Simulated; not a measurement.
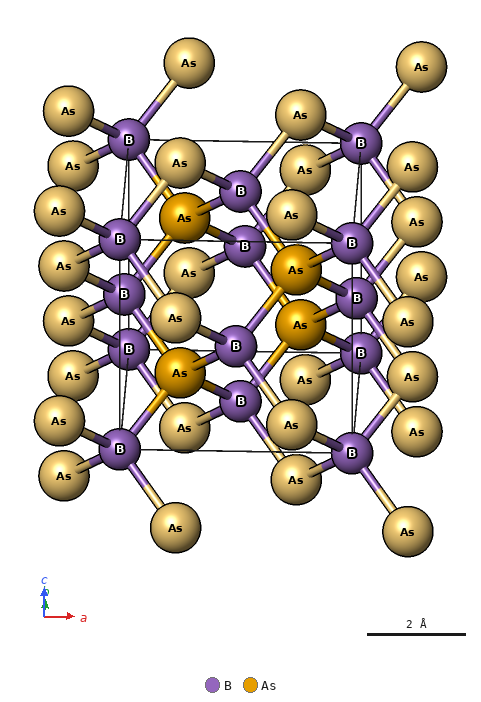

*The starting structure (ball-and-stick view of the cell 4 times as large as that of the calculation, set on its symmetry axes, seen at an oblique angle; neighbours outside the cell are drawn fainter).*

Run report: BAs, geometry relaxation

System: BAs (F-43m, 2 atoms in the cell).
Method: DFT, PBEsol, plane waves, PAW, no spin polarisation.

The structure derives from an entry of the Crystallography Open Database.

## Output
```
Engine: dft, x86_64-unknown-linux-gnu
Pseudopotentials: kind: paw
Pseudopotential: B, paw, valence charge 3, recommended cutoff 420 eV (normal), B.paw
Pseudopotential: As, paw, valence charge 15, recommended cutoff 420 eV (normal), As.paw
Functional definition: PBEsol
  exchange = pbesol_x
  correlation = pbesol_c
Crystal: 2 atoms, lattice volume = 27.097 Å³
Basis set: ecut = 420 eV, 531 PW (Γ), exchange–correlation on 96×96×96 points (64 copies of the dense FFT grid, shifted against one another)
Bands: 13, of which v1, the nominal top of the filled ones, is band 9 counted from 1 (8 counted from 0)
Symmetry: 24 space group operations
Space group: F-43m (ITA 216), of the structure as read, at distance tolerance 3.0e-5 Å
k-points: 47 of 1000 (time reversal used)
Non-local potential: B, projectors of the file, l = 0: 2, l = 1: 2, l = 2: 1
Non-local potential: As, projectors of the file, l = 0: 2, l = 1: 2, l = 2: 3, l = 3: 1
PAW form: soft (Blöchl's): semilocal exchange-correlation on the pseudo side does not see the compensation charge
PAW frozen core: B, regenerated for the run's functional, and the local potential with it (the file was generated under x = pbe(κ = 0.804, μ = 0.2195149727645171), c = pbe(β = 0.06672455060314922))
PAW frozen core: As, regenerated for the run's functional, and the local potential with it (the file was generated under x = pbe(κ = 0.804, μ = 0.2195149727645171), c = pbe(β = 0.06672455060314922))
PAW one-centre angular grid: B, 110 points (default); XC on 64 Gauss nodes
PAW one-centre angular grid: As, 590 points (default); XC on 64 Gauss nodes
Initial density: superposition of atomic densities (neutral atoms: chi_scale 0, normalization atom), corrected by the library's trained network
Initial wavefunctions: pseudopotential atomic-orbital guess
Functional: x = pbesol(κ = 0.804, μ = 0.12345679012345678), c = pbesol(β = 0.046)
SCF iter   1: F=—  HF=-4965.770244 eV  |F-HF|=—  |Δ(HF+E_count)|=         —  Δρ=4.76e-3  dr2=8.45e-3  ethr=1.77e-3  ⟨swp⟩=4.3  Hψ=3040  notcnv=0  defer=62
preconditioner: auto → none  [insulator: Δε(μ)=1.053 eV  Ē_g=12.423 eV  n_scr=8 (ndim 8)  ℏωp=20.2 eV  f_vac=0.000  ε∞_Penn≈3.6]
SCF iter   2: F=—  HF=-4965.767498 eV  |F-HF|=—  |Δ(HF+E_count)|=   2.75e-3  Δρ=1.01e-3  dr2=3.30e-4  ethr=4.70e-5  ⟨swp⟩=2.0  Hψ=1127  notcnv=0  defer=87
SCF iter   3: F=—  HF=-4965.767402 eV  |F-HF|=—  |Δ(HF+E_count)|=   9.56e-5  Δρ=3.91e-4  dr2=3.10e-5  ethr=1.83e-6  ⟨swp⟩=2.0  Hψ=1135  notcnv=0  defer=87
SCF iter   4: F=—  HF=-4965.767412 eV  |F-HF|=—  |Δ(HF+E_count)|=   1.04e-5  Δρ=1.65e-4  dr2=4.20e-6  ethr=1.72e-7  ⟨swp⟩=2.0  Hψ=792  notcnv=0  defer=1
iter 5 did not close the SCF: its close was put off for the readings that it lacked (scf_convergence_deferred on its scf_iter line)
SCF iter   5: F=-4965.767416 eV  HF=-4965.767416 eV  |F-HF|=1.26e-7  |Δ(HF+E_count)|=   3.60e-6  Δρ=2.74e-5  dr2=9.10e-8  ethr=2.34e-8  ⟨swp⟩=2.0  Hψ=776  notcnv=0  defer=1
SCF iter   6: F=-4965.767416 eV  HF=-4965.767416 eV  |F-HF|=5.14e-10  |Δ(HF+E_count)|=   1.35e-7  Δρ=1.51e-6  dr2=2.93e-10  ethr=5.06e-10  ⟨swp⟩=4.0  Hψ=2871  notcnv=0
SCF 1 converged in 6 iterations: F = -4965.767416 eV  dr2 = 2.93e-10
  greatest PAW one-centre occupation: 0.999 electrons in one spin orbital (limit 2), on the As atom at site 1 (counted from 0), in its partial waves of l = 2
relax step   1: F+E_penalty+E_count = -4965.76741607 eV  Δ(F+E_penalty+E_count) = +0.000e0 eV  max|allowed force component| = 2.223e-16 eV/Å  Δτ_max = 0.0000 Å  P = -0.001 GPa  Ω = 27.097 Å³  (6 SCF iters, dr2 threshold 1.00e-7 eV, accepted)
Crystal: 2 atoms, lattice volume = 26.680 Å³
Initial density: handed on by an earlier stage of this run
Initial wavefunctions: those handed on with the density
iter 1 solved again at ethr=1.22e-5 eV; its pass at ethr=3.10e-3 eV (dr2=2.20e-3 eV) is discarded
SCF iter   1: F=—  HF=-4965.765474 eV  |F-HF|=—  |Δ(HF+E_count)|=         —  Δρ=2.38e-3  dr2=2.18e-3  ethr=1.22e-5  ⟨swp⟩=1.0  Hψ=3193  notcnv=0  defer=87
preconditioner: auto → none  [insulator: Δε(μ)=1.080 eV  Ē_g=12.544 eV  n_scr=8 (ndim 8)  ℏωp=20.3 eV  f_vac=0.000  ε∞_Penn≈3.6]
SCF iter   2: F=—  HF=-4965.764790 eV  |F-HF|=—  |Δ(HF+E_count)|=   6.84e-4  Δρ=5.32e-4  dr2=9.16e-5  ethr=1.21e-5  ⟨swp⟩=2.1  Hψ=869  notcnv=0  defer=87
SCF iter   3: F=—  HF=-4965.764767 eV  |F-HF|=—  |Δ(HF+E_count)|=   2.31e-5  Δρ=1.97e-4  dr2=1.12e-5  ethr=5.09e-7  ⟨swp⟩=2.2  Hψ=857  notcnv=0  defer=49
SCF iter   4: F=—  HF=-4965.764767 eV  |F-HF|=—  |Δ(HF+E_count)|=   8.17e-8  Δρ=7.97e-5  dr2=2.11e-6  ethr=6.23e-8  ⟨swp⟩=2.1  Hψ=1030  notcnv=0  defer=32
SCF iter   5: F=-4965.764767 eV  HF=-4965.764767 eV  |F-HF|=1.03e-8  |Δ(HF+E_count)|=   2.35e-7  Δρ=1.92e-5  dr2=1.04e-7  ethr=1.11e-9  ⟨swp⟩=4.3  Hψ=3284  notcnv=0
SCF 2 converged in 5 iterations: F = -4965.764767 eV  dr2 = 1.04e-7
relax step   2: F+E_penalty+E_count = -4965.76476662 eV  Δ(F+E_penalty+E_count) = +2.649e-3 eV  max|allowed force component| = 1.072e-16 eV/Å  Δτ_max = 0.0000 Å  P = +2.258 GPa  Ω = 26.680 Å³  energy of the carried Pulay correction = +2.505e-4 eV  (5 SCF iters, dr2 threshold 2.00e-7 eV, accepted)
Crystal: 2 atoms, lattice volume = 26.545 Å³
iter 1 solved again at ethr=1.35e-6 eV; its pass at ethr=3.10e-3 eV (dr2=2.44e-4 eV) is discarded
SCF iter   1: F=—  HF=-4965.762714 eV  |F-HF|=—  |Δ(HF+E_count)|=         —  Δρ=7.94e-4  dr2=2.42e-4  ethr=1.35e-6  ⟨swp⟩=1.1  Hψ=3091  notcnv=0  defer=8
preconditioner: auto → none  [insulator: Δε(μ)=1.064 eV  Ē_g=12.585 eV  n_scr=8 (ndim 8)  ℏωp=20.4 eV  f_vac=0.000  ε∞_Penn≈3.6]
SCF iter   2: F=—  HF=-4965.762639 eV  |F-HF|=—  |Δ(HF+E_count)|=   7.45e-5  Δρ=1.80e-4  dr2=1.03e-5  ethr=1.34e-6  ⟨swp⟩=2.0  Hψ=862  notcnv=0  defer=87
SCF iter   3: F=—  HF=-4965.762636 eV  |F-HF|=—  |Δ(HF+E_count)|=   3.02e-6  Δρ=6.84e-5  dr2=1.32e-6  ethr=5.74e-8  ⟨swp⟩=2.2  Hψ=857  notcnv=0
SCF iter   4: F=—  HF=-4965.762636 eV  |F-HF|=—  |Δ(HF+E_count)|=   7.25e-8  Δρ=2.91e-5  dr2=2.80e-7  ethr=1.11e-9  ⟨swp⟩=5.5  Hψ=3064  notcnv=0
SCF iter   5: F=-4965.762636 eV  HF=-4965.762636 eV  |F-HF|=9.44e-10  |Δ(HF+E_count)|=   2.70e-8  Δρ=7.36e-6  dr2=1.57e-8  ethr=1.11e-9  ⟨swp⟩=4.2  Hψ=1937  notcnv=0
SCF 3 converged in 5 iterations: F = -4965.762636 eV  dr2 = 1.57e-8
relax step   3: F+E_penalty+E_count = -4965.76263604 eV  Δ(F+E_penalty+E_count) = +2.131e-3 eV  max|allowed force component| = 1.619e-16 eV/Å  Δτ_max = 0.0000 Å  P = +3.023 GPa  Ω = 26.545 Å³  energy of the carried Pulay correction = +3.320e-4 eV  (5 SCF iters, dr2 threshold 2.00e-7 eV, accepted)
Crystal: 2 atoms, lattice volume = 26.549 Å³
iter 1 solved again at ethr=9.40e-10 eV; its pass at ethr=3.10e-3 eV (dr2=1.69e-7 eV) is discarded
SCF iter   1: F=—  HF=-4965.762710 eV  |F-HF|=—  |Δ(HF+E_count)|=         —  Δρ=2.14e-5  dr2=1.68e-7  ethr=9.40e-10  ⟨swp⟩=1.1  Hψ=3102  notcnv=0
preconditioner: auto → none  [insulator: Δε(μ)=1.059 eV  Ē_g=12.583 eV  n_scr=8 (ndim 8)  ℏωp=20.4 eV  f_vac=0.000  ε∞_Penn≈3.6]
SCF iter   2: F=—  HF=-4965.762710 eV  |F-HF|=—  |Δ(HF+E_count)|=   5.50e-8  Δρ=4.18e-6  dr2=5.09e-9  ethr=9.34e-10  ⟨swp⟩=2.0  Hψ=760  notcnv=0
SCF iter   3: F=-4965.762710 eV  HF=-4965.762710 eV  |F-HF|=7.37e-11  |Δ(HF+E_count)|=   1.95e-9  Δρ=1.34e-6  dr2=3.08e-10  ethr=7.50e-12  ⟨swp⟩=4.4  Hψ=2304  notcnv=0
SCF 4 converged in 3 iterations: F = -4965.762710 eV  dr2 = 3.08e-10
relax step   4: F+E_penalty+E_count = -4965.76270982 eV  Δ(F+E_penalty+E_count) = -7.378e-5 eV  max|allowed force component| = 5.204e-17 eV/Å  Δτ_max = 0.0000 Å  P = +3.000 GPa  Ω = 26.549 Å³  energy of the carried Pulay correction = +3.295e-4 eV  (3 SCF iters, dr2 threshold 1.35e-9 eV, accepted)
Initial wavefunctions: pseudopotential atomic-orbital guess (no wavefunctions were taken with the density)
iter 1 solved again at ethr=5.35e-8 eV; its pass at ethr=3.10e-3 eV (dr2=9.64e-6 eV) is discarded
SCF iter   1: F=—  HF=-4965.762383 eV  |F-HF|=—  |Δ(HF+E_count)|=         —  Δρ=3.43e-5  dr2=3.97e-8  ethr=5.35e-8  ⟨swp⟩=2.3  Hψ=4556  notcnv=0  defer=83
SCF iter   2: F=—  HF=-4965.762383 eV  |F-HF|=—  |Δ(HF+E_count)|=   4.59e-8  Δρ=1.82e-5  dr2=1.58e-8  ethr=2.20e-10  ⟨swp⟩=2.0  Hψ=1028  notcnv=0  defer=10
SCF iter   3: F=—  HF=-4965.762383 eV  |F-HF|=—  |Δ(HF+E_count)|=   3.00e-8  Δρ=5.83e-6  dr2=2.06e-9  ethr=8.79e-11  ⟨swp⟩=2.0  Hψ=786  notcnv=0  defer=10
SCF iter   4: F=—  HF=-4965.762383 eV  |F-HF|=—  |Δ(HF+E_count)|=   2.74e-9  Δρ=1.16e-6  dr2=8.05e-11  ethr=1.15e-11  ⟨swp⟩=2.5  Hψ=987  notcnv=0  defer=10
SCF iter   5: F=-4965.762383 eV  HF=-4965.762383 eV  |F-HF|=9.09e-13  |Δ(HF+E_count)|=  1.27e-10  Δρ=1.58e-7  dr2=2.31e-12  ethr=1.00e-12  ⟨swp⟩=5.7  Hψ=3231  notcnv=0
SCF 5 converged in 5 iterations: F = -4965.762383 eV  dr2 = 2.31e-12
relax step   5: F+E_penalty+E_count = -4965.76238297 eV  Δ(F+E_penalty+E_count) = +3.269e-4 eV  max|allowed force component| = 5.117e-17 eV/Å  Δτ_max = 0.0000 Å  P = +2.987 GPa  Ω = 26.549 Å³  stress off target by 1.32e-2 GPa  SCF on the basis re-selected at this cell (its energy is not comparable with the rows above)  (5 SCF iters)
```

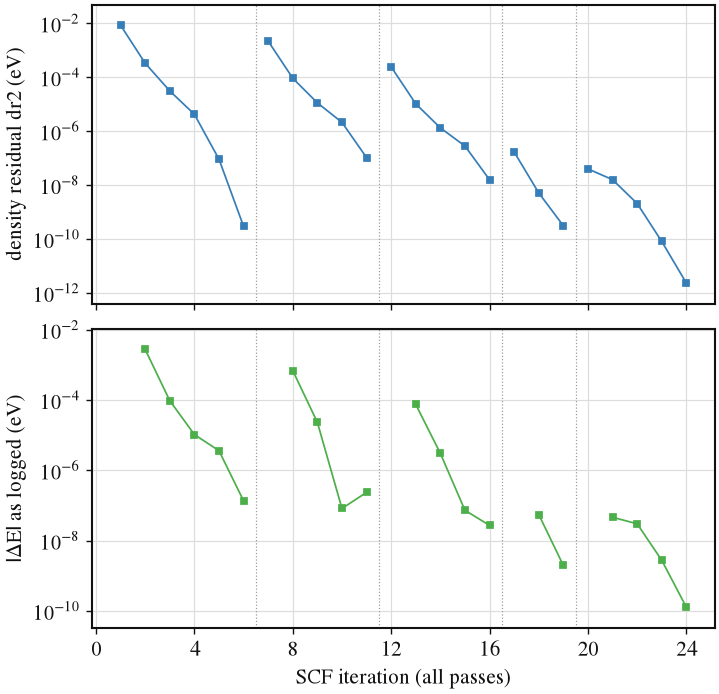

*Convergence of the self-consistent field: density residual dr2 and size of the energy change against the SCF iteration. The dotted lines part the SCF passes of the relaxation: geometry steps, rejected trials and re-solves on a re-selected basis.*

The 5 passes take 3 to 6 iterations each, 24 in all.

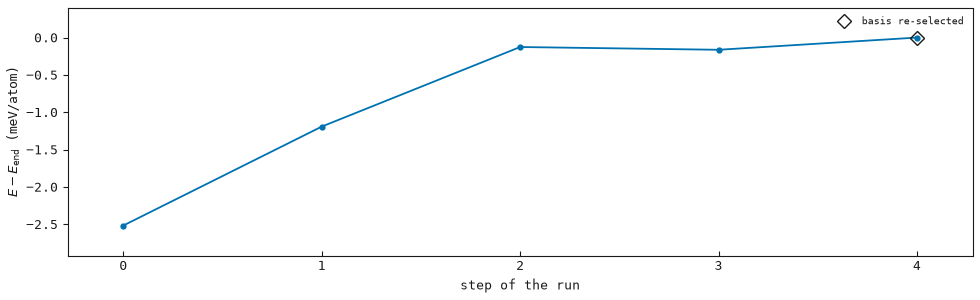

*Progress of the relaxation, step by step (the first geometry is step 0 here and step 1 in the log).*

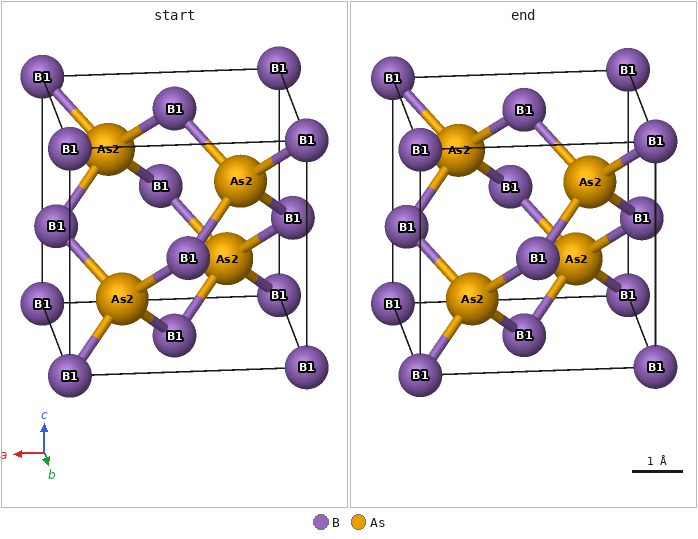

*Before (left) and after (right) the relaxation, at one scale (ball-and-stick view of the cell 4 times as large as that of the calculation, set on its symmetry axes, seen at an oblique angle).*

The atoms keep their places relative to the cell (all moves are under 0.005 Å). The volume changes by −2.0 %, with a = b = c 4.768 → 4.736 Å (−0.7 %). Among the contacts that change: B1–As2 2.065 → 2.051 Å. The space group stays F-43m (No. 216). The energy rises by 2.4 meV per atom in 3 geometry steps. All forces vanish by symmetry, so only the cell relaxes. The pressure goes from 0.00 to 2.99 GPa. A last SCF at the same geometry on a re-selected plane-wave basis shifts the energy by +0.2 meV per atom. (Atoms are counted from 1 in the order of the input.)

```
basis re-selected at this cell: Δ(F+E_penalty+E_count) = +3.269e-4 eV, ΔP = -0.013 GPa vs the last step (what re-selecting the basis moved, of the pressure what is left beyond the Pulay correction that the steps carried, after the strain that the cell walked since its last selection, with what the two solves' SCF thresholds leave and, on support functions, any second-order correction that the steps lacked; it is no measure of the basis error at this ecutwfc). This SCF's stress stands 1.32e-2 GPa from its target on what of the cell is left free (relax.cell.stress_tol is 2.00e-2 GPa) and its largest allowed force component is 5.12e-17 eV/Å (relax.f_tol is 1.00e-3 eV/Å): within both
SCF converged after 5 iterations
Free energy (F): -4965.762383 eV
Harris-Foulkes:  -4965.762383 eV  (|F-HF|=9.09e-13)
Internal energy: -4965.762383 eV  (E = F + TS)
E sigma→0 (E₀):  -4965.762383 eV
Fermi energy:    11.456236 eV
--- Per-component energies (eV) ---
  E_band       = -205.828407
  E_kinetic    = 153.004497
  E_local      = -1673.372904  (includes V_loc(G=0)·N_el)
  E_nonlocal   = -655.435483
  E_hartree    = 931.086481
  E_xc         = -111.110550
  E_vxc        = -118.041615  (∫ρ·V_xc dr)
  E_paw        = -1870.038089  (= ΣΔE_a)
  E_vpaw       = 225.844175  (= ΣTr[D̂ρ^β])
  E_aug_tail   = 0.000005  (compensation charges beyond the density's cutoff)
  E_ewald      = -1740.877479
  E_core_change = 0.981140  (= ΣΔE_core)
  E_smearing   = -0.000000  (= −TS)
  E_closure    = 0.000000  (closes the sum)
  Σ components = -4965.762383   (vs F -4965.762383, Δ=0.00e0)
--- Forces (eV/Å), atoms counted from 1 ---
  atom   1  B     -0.00000000    -0.00000000     0.00000000
  atom   2  As     0.00000000     0.00000000     0.00000000
  max |Σ_I F_I| component: 8.27e-17 eV/Å
--- Stress (GPa, compression-positive) ---
        2.986810      -0.000000      -0.000000
       -0.000000       2.986810       0.000000
       -0.000000       0.000000       2.986810
  P = ⅓ Tr σ = 2.9868 GPa (29.868 kbar)
--- Band table (eV; the first three rows and the last of 47) ---
  k-point 0: bands = ["-24.3978", "-24.3978", "-24.3978", "-24.3726", "-24.3726", "-4.2218", "11.4562", "11.4562", "11.4562", "14.7329", "14.7329", "14.7329", "16.4485"]
  k-point 1: bands = ["-24.3975", "-24.3970", "-24.3970", "-24.3725", "-24.3725", "-4.0532", "10.0350", "11.1430", "11.1430", "14.9262", "15.1446", "15.1446", "17.2686"]
  k-point 2: bands = ["-24.3966", "-24.3949", "-24.3949", "-24.3722", "-24.3722", "-3.5556", "7.6186", "10.5513", "10.5513", "14.7484", "15.8778", "15.8778", "18.8153"]
  k-point 46: bands = ["-24.3960", "-24.3878", "-24.3804", "-24.3762", "-24.3687", "0.2568", "3.2370", "5.8972", "6.1559", "15.9340", "16.3170", "19.4070", "19.4446"]
--- Relaxed structure (4 steps of the walk, 4 accepted, 1 SCFs on fresh bases) ---
  F+E_penalty+E_count = -4965.76238297 eV   max|allowed force component| = 5.117e-17 eV/Å   (the final SCF, on the basis selected at the relaxed cell)
  cell:  # Å, volume = 26.5493 Å³
    - [-1.3725658413612495e-33, 2.367779254885253, 2.367779254885253]
    - [2.367779254885253, 8.385071601633805e-33, 2.367779254885253]
    - [2.367779254885253, 2.367779254885253, 7.56662746884995e-33]
  atoms:
    - { symbol: B, position: [1.5602135464878985e-33, -1.4861581030731546e-33, -1.3144841206117028e-33] }
    - { symbol: As, position: [0.75, 0.75, 0.75] }
```

## Trajectory as extended XYZ (Å, eV, eV/Å), 5 frames, from step=1 to step=5
```
2
Lattice="0.0000 2.3839 2.3839 2.3839 0.0000 2.3839 2.3839 2.3839 0.0000" Properties=species:S:1:pos:R:3:forces:R:3 step=1 energy=-4965.76742 pressure_GPa=-0.00
B     0.0000    0.0000    0.0000    0.0000   0.0000   0.0000
As    3.5759    3.5759    3.5759    0.0000   0.0000   0.0000
2
Lattice="0.0000 2.3716 2.3716 2.3716 0.0000 2.3716 2.3716 2.3716 0.0000" Properties=species:S:1:pos:R:3:forces:R:3 step=2 energy=-4965.76477 pressure_GPa=2.26
B     0.0000    0.0000    0.0000    0.0000   0.0000   0.0000
As    3.5575    3.5575    3.5575    0.0000   0.0000   0.0000
2
Lattice="0.0000 2.3677 2.3677 2.3677 0.0000 2.3677 2.3677 2.3677 0.0000" Properties=species:S:1:pos:R:3:forces:R:3 step=3 energy=-4965.76264 pressure_GPa=3.02
B     0.0000    0.0000    0.0000    0.0000   0.0000   0.0000
As    3.5515    3.5515    3.5515    0.0000   0.0000   0.0000
2
Lattice="0.0000 2.3678 2.3678 2.3678 0.0000 2.3678 2.3678 2.3678 0.0000" Properties=species:S:1:pos:R:3:forces:R:3 step=4 energy=-4965.76271 pressure_GPa=3.00
B     0.0000    0.0000    0.0000    0.0000   0.0000   0.0000
As    3.5517    3.5517    3.5517    0.0000   0.0000   0.0000
2
Lattice="0.0000 2.3678 2.3678 2.3678 0.0000 2.3678 2.3678 2.3678 0.0000" Properties=species:S:1:pos:R:3:forces:R:3 step=5 energy=-4965.76238 pressure_GPa=2.99
B     0.0000    0.0000    0.0000    0.0000   0.0000   0.0000
As    3.5517    3.5517    3.5517    0.0000   0.0000   0.0000
```

This output came from the following input.

## The input
```yaml
crystal:
  lattice:
    - [0.0, 2.3839378997, 2.3839378997]
    - [2.3839378997, 0.0, 2.3839378997]
    - [2.3839378997, 2.3839378997, 0.0]
  atoms:
    - { symbol: B, position: [0.0, 0.0, 0.0] }
    - { symbol: As, position: [0.75, 0.75, 0.75] }
basis:
  ecutwfc: 420
  xc_grid: 4
kpoints:
  mp_grid: { grid: [10, 10, 10] }
hamiltonian:
  xc: pbesol
scf:
  occupations: { method: fixed }
output:
  forces: true
  eigenvalues: true
  stress: true
relax:
  adjacent_minimum: "off"
  f_tol: 0.001
  max_steps: 60
  cell: { stress_tol: 0.02, p_target: 3.0 }
```

Launched with:
```bash
dft run input.yaml --threads 1 --pin off --max-ram 3072MiB --backend cpu --events-out ev --progress --plain --runs-dir out
```

## Key numbers

- outcome: converged
- space group (tolerance 0.01 Å): F-43m (216)
- electrons treated: 18
- free energy: −4965.7624 eV
- Fermi energy: 11.456 eV
- gap on the k-point mesh: 1.06 eV
- pressure: 2.99 GPa
- final volume: 26.55 Å³
- largest force (length of the vector) at the end: under 0.001 eV/Å
- final cell: a = 3.349 Å, b = 3.349 Å, c = 3.349 Å, α = 60.00°, β = 60.00°, γ = 60.00°
- hardware: 1 thread of Intel Xeon (Granite Rapids), 32 GiB of memory available, shared host
- wall time: 6.1 s
- peak memory: 0.37 GiB

## Remarks

Settings chosen away from the usual ones: basis.xc_grid set to 4.
